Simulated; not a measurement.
## Molecular dynamics, with input and output: C$_{4}$H$_{11}$In (part 1 of 2)

- system: C$_{4}$H$_{11}$In, SMILES C[CH2][InH][CH2]C
- method: RKS revPBE/def2-SVP

The geometry comes from this level: PBE0-D4/def2-TZVP. Figures and captions count atoms from 1; the log counts them from 0 in places.

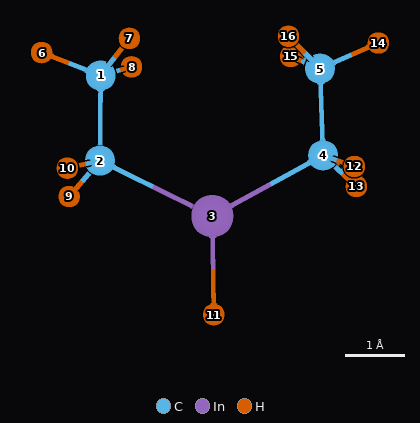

The structure as given in the input (ball-and-stick view, seen at a tilt; atoms are numbered from 1 in the order of the input). Sticks mark near contacts.

## Input
```yaml
crystal:
  periodic: [false, false, false]
  atoms:
    - {symbol: C, position_ang: [0.266649, 1.376758, 1.575599]}
    - {symbol: C, position_ang: [0.235333, -0.088510, 1.989654]}
    - {symbol: In, position_ang: [-0.107860, -1.549635, 0.418533]}
    - {symbol: C, position_ang: [-0.313397, -1.036943, -1.682883]}
    - {symbol: C, position_ang: [-0.146646, 0.430358, -2.055496]}
    - {symbol: H, position_ang: [0.443798, 2.038065, 2.431156]}
    - {symbol: H, position_ang: [1.054975, 1.578342, 0.845913]}
    - {symbol: H, position_ang: [-0.674553, 1.691970, 1.117576]}
    - {symbol: H, position_ang: [-0.538233, -0.262949, 2.745280]}
    - {symbol: H, position_ang: [1.176176, -0.375464, 2.472323]}
    - {symbol: H, position_ang: [-0.224553, -3.228802, 0.868027]}
    - {symbol: H, position_ang: [0.408009, -1.659940, -2.222774]}
    - {symbol: H, position_ang: [-1.297590, -1.406348, -1.991966]}
    - {symbol: H, position_ang: [-0.265919, 0.593113, -3.132518]}
    - {symbol: H, position_ang: [-0.879895, 1.065637, -1.552057]}
    - {symbol: H, position_ang: [0.840803, 0.811546, -1.782067]}
basis:
  gaussian: {orbitals: def2-SVP}
hamiltonian: {xc: {name: revPBE}}
md: {timestep: 1 fs, n_steps: 20, ensemble: nvt_langevin, temperature: 300, initial_velocities: maxwell_boltzmann, friction: 0.01, seed: 437}
```

Launch command:
```bash
dft run in.yaml --threads 4 --pin off --events-out ev --progress --plain --max-ram 11315MiB
```

## The program's output
```
Functional definition: revPBE
  name "revPBE"
  cite "Zhang & Yang, Phys. Rev. Lett. 80, 890 (1998) doi:10.1103/PhysRevLett.80.890"
  cite "Perdew, Burke & Ernzerhof, Phys. Rev. Lett. 77, 3865 (1996) doi:10.1103/PhysRevLett.77.3865"
  parameter kappa = 1.245
  parameter beta = 0.06672455060314922
  exchange = pbe_x(kappa = kappa, mu = beta*pi^2/3)
  correlation = pbe_c(beta = beta)
1586 factors; their error is unknown
mean field evaluation 1: about -9477.3565 eV, gradient 8.6e1 eV
mean field evaluation 2: about -9407.2302 eV, gradient 1.6e2 eV
mean field evaluation 4: about -9496.9307 eV, gradient 1.1e1 eV
mean field evaluation 8: about -9497.3274 eV, gradient 2.1e-1 eV
mean field evaluation 16: about -9497.2726 eV, gradient 1.5e-4 eV
mean field -9497.27257477 eV, -349.0183296403 hartree, gradient 4.5e-5 eV, S^2 0.000000; 0 other end points of the search recorded, 0 dependent functions left out
the calculation of the forces begins
reference -9497.27263580 eV, -349.0183318832 hartree; 28, 28 occupied and 109, 109 virtual orbitals, 1586 factors
md step     0: t =     0.00 fs  T =   281.2 K  F+E_penalty+E_count = -9497.27257477 eV  E_kin = 0.581670 eV  (28 SCF iters)
these checks for a lower state are left out or cut short: starts, cluster_reference, orbital_swaps, neighbouring_geometries, increment
1586 factors; their error is unknown
mean field -9497.23080540 eV, -349.0167946441 hartree, gradient 1.8e-5 eV, S^2 0.000000; 0 other end points of the search recorded, 0 dependent functions left out
[... from here on the field's lines of each further geometry are left out, up to the last ...]
md step     1: t =     1.00 fs  T =   243.7 K  F+E_penalty+E_count = -9497.23080540 eV  E_kin = 0.504023 eV  (30 SCF iters)
md step     2: t =     2.00 fs  T =   220.2 K  F+E_penalty+E_count = -9497.15962959 eV  E_kin = 0.455396 eV  (30 SCF iters)
md step     3: t =     3.00 fs  T =   187.7 K  F+E_penalty+E_count = -9497.11907642 eV  E_kin = 0.388126 eV  (30 SCF iters)
md step     4: t =     4.00 fs  T =   181.2 K  F+E_penalty+E_count = -9497.11556505 eV  E_kin = 0.374705 eV  (30 SCF iters)
md step     5: t =     5.00 fs  T =   183.3 K  F+E_penalty+E_count = -9497.10516720 eV  E_kin = 0.379172 eV  (30 SCF iters)
md step     6: t =     6.00 fs  T =   184.1 K  F+E_penalty+E_count = -9497.07430563 eV  E_kin = 0.380697 eV  (30 SCF iters)
md step     7: t =     7.00 fs  T =   173.8 K  F+E_penalty+E_count = -9497.03567234 eV  E_kin = 0.359521 eV  (30 SCF iters)
md step     8: t =     8.00 fs  T =   155.1 K  F+E_penalty+E_count = -9497.01651409 eV  E_kin = 0.320728 eV  (30 SCF iters)
md step     9: t =     9.00 fs  T =   157.5 K  F+E_penalty+E_count = -9497.04156025 eV  E_kin = 0.325735 eV  (30 SCF iters)
md step    10: t =    10.00 fs  T =   181.1 K  F+E_penalty+E_count = -9497.10449964 eV  E_kin = 0.374553 eV  (30 SCF iters)
md step    11: t =    11.00 fs  T =   201.3 K  F+E_penalty+E_count = -9497.15044612 eV  E_kin = 0.416368 eV  (30 SCF iters)
md step    12: t =    12.00 fs  T =   193.0 K  F+E_penalty+E_count = -9497.12671992 eV  E_kin = 0.399217 eV  (30 SCF iters)
md step    13: t =    13.00 fs  T =   164.1 K  F+E_penalty+E_count = -9497.07829530 eV  E_kin = 0.339426 eV  (31 SCF iters)
md step    14: t =    14.00 fs  T =   169.2 K  F+E_penalty+E_count = -9497.07036741 eV  E_kin = 0.349987 eV  (31 SCF iters)
md step    15: t =    15.00 fs  T =   194.4 K  F+E_penalty+E_count = -9497.09378052 eV  E_kin = 0.401962 eV  (30 SCF iters)
md step    16: t =    16.00 fs  T =   181.1 K  F+E_penalty+E_count = -9497.09154975 eV  E_kin = 0.374595 eV  (30 SCF iters)
md step    17: t =    17.00 fs  T =   185.7 K  F+E_penalty+E_count = -9497.05326466 eV  E_kin = 0.384018 eV  (30 SCF iters)
md step    18: t =    18.00 fs  T =   163.1 K  F+E_penalty+E_count = -9497.00810539 eV  E_kin = 0.337252 eV  (30 SCF iters)
md step    19: t =    19.00 fs  T =   168.5 K  F+E_penalty+E_count = -9496.98826519 eV  E_kin = 0.348476 eV  (31 SCF iters)
the calculation of the forces begins
reference -9497.00633679 eV, -349.0085455748 hartree; 28, 28 occupied and 109, 109 virtual orbitals, 1586 factors
1586 factors; their error is unknown
mean field evaluation 192: about -9497.0063 eV, gradient 4.2e-3 eV
mean field -9497.00627603 eV, -349.0085433421 hartree, gradient 2.7e-5 eV, S^2 0.000000; 1 other end points of the search recorded, 0 dependent functions left out
the calculation of the forces begins
reference -9497.00633679 eV, -349.0085455748 hartree; 28, 28 occupied and 109, 109 virtual orbitals, 1586 factors
md step    20: t =    20.00 fs  T =   171.6 K  F+E_penalty+E_count = -9497.00627603 eV  E_kin = 0.354904 eV  (30 SCF iters)
```

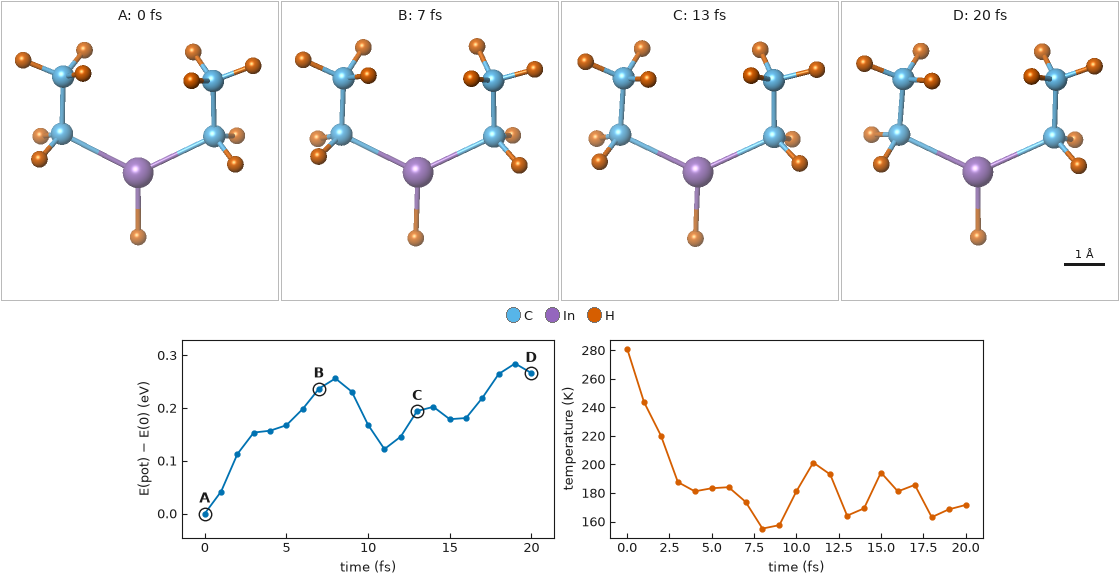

Frames of the molecular dynamics (ball-and-stick, seen at a tilt) above the curves, on which the letters mark them. The trajectory kept here has 21 frames over 20 fs. The temperature starts at 281 K, ranges from 155 to 281 K and averages 179 K over the second half. The potential energy ends 0.266 eV above its first value. After an unweighted best fit of the last frame on the first, the root-mean-square displacement is 0.16 Å, and H6 has moved furthest (0.28 Å).

```
Total energy: -9497.00633679 eV, -349.0085455748 hartree
Atom 0 at     0.229306     1.359215     1.501432 Å, force     1.072209    -0.152475    -0.395190 eV/Å
Atom 1 at     0.108505    -0.071935     2.053950 Å, force    -1.375731     0.299365     0.721493 eV/Å
Atom 2 at    -0.093519    -1.532791     0.424811 Å, force    -0.368677    -0.481180     0.604835 eV/Å
Atom 3 at    -0.268850    -1.137670    -1.686801 Å, force     1.094991     0.495469    -1.352902 eV/Å
Atom 4 at    -0.179362     0.351275    -2.186777 Å, force    -0.790809    -0.845909     1.861376 eV/Å
Atom 5 at     0.653479     2.095658     2.245179 Å, force    -0.432406    -0.206223    -0.301378 eV/Å
Atom 6 at     0.955013     1.353390     0.615075 Å, force    -0.662648     0.251567     0.731759 eV/Å
Atom 7 at    -0.759049     1.683523     1.116326 Å, force     0.130084     0.338110     0.072042 eV/Å
Atom 8 at    -0.646621    -0.136939     2.935938 Å, force     0.708082    -0.091602    -1.243577 eV/Å
Atom 9 at     1.029748    -0.459569     2.479233 Å, force     0.943203    -0.005843     0.481886 eV/Å
Atom 10 at    -0.166789    -3.226531     0.919909 Å, force     0.053707    -0.137340    -0.007385 eV/Å
Atom 11 at     0.445317    -1.796307    -2.269410 Å, force    -0.136129     0.338465     0.482495 eV/Å
Atom 12 at    -1.230618    -1.596498    -1.933186 Å, force    -0.734283    -0.064034    -0.189922 eV/Å
Atom 13 at    -0.171252     0.478140    -3.244323 Å, force    -0.137000    -0.160632    -1.732033 eV/Å
Atom 14 at    -1.096053     0.879887    -1.808841 Å, force     0.603617     0.183766    -0.060977 eV/Å
Atom 15 at     0.745211     0.841216    -1.843396 Å, force     0.031788     0.238496     0.327477 eV/Å
Dipole moment:     0.034497     0.165299    -0.106134 e Å
```

## Trajectory as extended XYZ (Å, eV, eV/Å), 21 frames, from step=0 to step=20
```
16
Properties=species:S:1:pos:R:3:forces:R:3 step=0 time_fs=0.0 energy=-9497.27258 temperature=281.2
C     0.2666    1.3768    1.5756   -0.0007  -0.1891   0.0710
C     0.2353   -0.0885    1.9897   -0.0116   0.1855  -0.1365
In   -0.1079   -1.5496    0.4185   -0.0164  -0.2422   0.0639
C    -0.3134   -1.0369   -1.6829    0.0385   0.2268   0.0241
C    -0.1466    0.4304   -2.0555   -0.0253  -0.1977   0.0333
H     0.4438    2.0381    2.4312    0.0940   0.3793   0.4404
H     1.0550    1.5783    0.8459    0.4082   0.1480  -0.3671
H    -0.6746    1.6920    1.1176   -0.4811   0.2059  -0.2295
H    -0.5382   -0.2629    2.7453   -0.4006  -0.1271   0.4075
H     1.1762   -0.3755    2.4723    0.4860  -0.1862   0.2650
H    -0.2246   -3.2288    0.8680   -0.0221  -0.3200   0.0870
H     0.4080   -1.6599   -2.2228    0.3666  -0.3606  -0.2732
H    -1.2976   -1.4063   -1.9920   -0.5116  -0.2303  -0.1536
H    -0.2659    0.5931   -3.1325   -0.0591   0.1181  -0.5738
H    -0.8799    1.0656   -1.5521   -0.3732   0.3597   0.2287
H     0.8408    0.8115   -1.7821    0.5085   0.2301   0.1127
16
Properties=species:S:1:pos:R:3:forces:R:3 step=1 time_fs=1.0 energy=-9497.23080 temperature=243.7
C     0.2663    1.3713    1.5708   -0.3860   0.0867   0.2149
C     0.2257   -0.0909    1.9927    1.0090   0.3477  -0.4817
In   -0.1073   -1.5482    0.4195    0.0348  -0.2606   0.0759
C    -0.3066   -1.0435   -1.6832   -0.6189   0.5236   0.2726
C    -0.1490    0.4260   -2.0550    0.4811  -0.3267  -1.2470
H     0.4522    2.0497    2.4183    0.1071   0.2286   0.3220
H     1.0338    1.5663    0.8289    0.6847   0.1486  -0.5007
H    -0.6682    1.7127    1.1086   -0.4692   0.0870  -0.1379
H    -0.5317   -0.2665    2.7340   -0.8822  -0.2222   0.9585
H     1.1948   -0.3451    2.4726    0.0048  -0.2161   0.0819
H    -0.2150   -3.2218    0.8822   -0.0324  -0.3538   0.0870
H     0.3981   -1.6629   -2.2214    0.6627  -0.6065  -0.5151
H    -1.3071   -1.4063   -1.9777   -0.2454  -0.1664  -0.0956
H    -0.2626    0.5727   -3.1694    0.0705   0.0224   0.4283
H    -0.8749    1.0723   -1.5858   -0.7340   0.5619   0.4941
H     0.8438    0.8161   -1.7867    0.3135   0.1459   0.0429
16
Properties=species:S:1:pos:R:3:forces:R:3 step=2 time_fs=2.0 energy=-9497.15963 temperature=220.2
C     0.2659    1.3663    1.5660   -0.6430   0.4240   0.1366
C     0.2165   -0.0924    1.9954    1.7778   0.4547  -0.5982
In   -0.1067   -1.5467    0.4204    0.0771  -0.3116   0.0997
C    -0.3005   -1.0494   -1.6833   -1.1609   0.6199   0.3535
C    -0.1502    0.4210   -2.0559    0.8521  -0.2499  -2.0540
H     0.4601    2.0593    2.4069    0.1175   0.0926   0.2049
H     1.0201    1.5558    0.8083    0.7346   0.1065  -0.4450
H    -0.6658    1.7312    1.0991   -0.3542  -0.0488  -0.0131
H    -0.5319   -0.2683    2.7312   -1.1057  -0.2677   1.2572
H     1.2134   -0.3166    2.4726   -0.4783  -0.2624  -0.0835
H    -0.2083   -3.2183    0.8957   -0.0388  -0.3489   0.0768
H     0.3930   -1.6685   -2.2260    0.7540  -0.6983  -0.6085
H    -1.3205   -1.4083   -1.9634    0.1248  -0.0677  -0.0266
H    -0.2582    0.5537   -3.2029    0.1584  -0.0259   1.1516
H    -0.8761    1.0836   -1.6175   -0.8365   0.5616   0.5890
H     0.8506    0.8218   -1.7914    0.0211   0.0219  -0.0404
16
Properties=species:S:1:pos:R:3:forces:R:3 step=3 time_fs=3.0 energy=-9497.11908 temperature=187.7
C     0.2656    1.3622    1.5610   -0.7020   0.8223  -0.0924
C     0.2083   -0.0938    1.9974    2.0157   0.5044  -0.3480
In   -0.1060   -1.5451    0.4212    0.1114  -0.4056   0.1333
C    -0.2949   -1.0542   -1.6831   -1.4369   0.4672   0.2562
C    -0.1509    0.4155   -2.0583    0.9570   0.1235  -2.2914
H     0.4679    2.0695    2.3978    0.1161  -0.0744   0.0459
H     1.0151    1.5467    0.7845    0.5590   0.0271  -0.1875
H    -0.6658    1.7491    1.0903   -0.1877  -0.1944   0.1129
H    -0.5410   -0.2688    2.7405   -0.9103  -0.2186   1.1245
H     1.2278   -0.2915    2.4725   -0.8534  -0.3303  -0.1955
H    -0.2024   -3.2188    0.9093   -0.0417  -0.2979   0.0532
H     0.3934   -1.6781   -2.2374    0.5960  -0.5784  -0.5029
H    -1.3340   -1.4107   -1.9482    0.4845   0.0247   0.0205
H    -0.2530    0.5350   -3.2251    0.2029  -0.0265   1.5166
H    -0.8871    1.0983   -1.6429   -0.5864   0.2719   0.4827
H     0.8592    0.8278   -1.7941   -0.3243  -0.1150  -0.1280
16
Properties=species:S:1:pos:R:3:forces:R:3 step=4 time_fs=4.0 energy=-9497.11557 temperature=181.2
C     0.2647    1.3586    1.5561   -0.5607   1.2431  -0.3790
C     0.2016   -0.0948    1.9990    1.6292   0.4617   0.2096
In   -0.1054   -1.5439    0.4219    0.1404  -0.5173   0.1722
C    -0.2900   -1.0583   -1.6827   -1.3266   0.1197   0.0113
C    -0.1517    0.4098   -2.0619    0.8094   0.6211  -2.0985
H     0.4756    2.0794    2.3922    0.1035  -0.2719  -0.1666
H     1.0167    1.5370    0.7571    0.2203  -0.0627   0.2275
H    -0.6672    1.7648    1.0838   -0.0339  -0.3230   0.2084
H    -0.5595   -0.2734    2.7606   -0.3266  -0.0671   0.5706
H     1.2325   -0.2717    2.4708   -0.9986  -0.4143  -0.2102
H    -0.1962   -3.2225    0.9214   -0.0427  -0.2215   0.0237
H     0.3991   -1.6945   -2.2540    0.2139  -0.2379  -0.1983
H    -1.3419   -1.4119   -1.9325    0.6763   0.0583   0.0165
H    -0.2466    0.5164   -3.2307    0.2056   0.0084   1.5154
H    -0.9045    1.1145   -1.6614   -0.1412  -0.1869   0.2831
H     0.8640    0.8326   -1.7950   -0.5683  -0.2098  -0.1856
16
Properties=species:S:1:pos:R:3:forces:R:3 step=5 time_fs=5.0 energy=-9497.10517 temperature=183.3
C     0.2631    1.3556    1.5509   -0.3566   1.5497  -0.5895
C     0.1958   -0.0951    2.0009    0.9636   0.3779   0.7706
In   -0.1046   -1.5426    0.4226    0.1610  -0.6157   0.2114
C    -0.2866   -1.0628   -1.6823   -1.0191  -0.2358  -0.2324
C    -0.1522    0.4039   -2.0671    0.4727   0.9919  -1.6363
H     0.4836    2.0884    2.3856    0.0897  -0.4374  -0.3431
H     1.0190    1.5261    0.7305   -0.0892  -0.1291   0.6031
H    -0.6683    1.7751    1.0803    0.0363  -0.3970   0.2460
H    -0.5809   -0.2811    2.7867    0.3154   0.1170  -0.0880
H     1.2268   -0.2592    2.4676   -0.9230  -0.4926  -0.1428
H    -0.1893   -3.2264    0.9322   -0.0428  -0.1512  -0.0030
H     0.4062   -1.7149   -2.2707   -0.1905   0.1493   0.1457
H    -1.3437   -1.4138   -1.9167    0.7026   0.0473  -0.0271
H    -0.2389    0.4962   -3.2210    0.1723   0.0736   1.1635
H    -0.9235    1.1287   -1.6771    0.2900  -0.6301   0.1007
H     0.8599    0.8344   -1.7971   -0.5825  -0.2179  -0.1789
16
Properties=species:S:1:pos:R:3:forces:R:3 step=6 time_fs=6.0 energy=-9497.07431 temperature=184.1
C     0.2608    1.3531    1.5456   -0.1526   1.7116  -0.6854
C     0.1903   -0.0953    2.0033    0.3117   0.2980   1.1738
In   -0.1039   -1.5415    0.4233    0.1826  -0.6891   0.2445
C    -0.2837   -1.0675   -1.6825   -0.6827  -0.4702  -0.3370
C    -0.1524    0.3981   -2.0738    0.0845   1.1102  -0.9912
H     0.4945    2.0965    2.3757    0.0538  -0.5554  -0.4477
H     1.0210    1.5151    0.7107   -0.3065  -0.1739   0.8422
H    -0.6692    1.7795    1.0776    0.0445  -0.4140   0.2470
H    -0.5989   -0.2917    2.8137    0.8024   0.2889  -0.6386
H     1.2143   -0.2543    2.4654   -0.7112  -0.5479  -0.0425
H    -0.1819   -3.2284    0.9442   -0.0440  -0.0990  -0.0254
H     0.4102   -1.7331   -2.2844   -0.4527   0.4222   0.3915
H    -1.3392   -1.4200   -1.8989    0.5870   0.0221  -0.1048
H    -0.2307    0.4717   -3.2027    0.1101   0.1738   0.5127
H    -0.9391    1.1356   -1.6908    0.5816  -0.9240  -0.0228
H     0.8494    0.8334   -1.8026   -0.4084  -0.1531  -0.1163
```

The run behind this (16 atoms in its input) needed 36 s on 4 threads of Arm Neoverse V2. The host was shared, and the program was a development build.
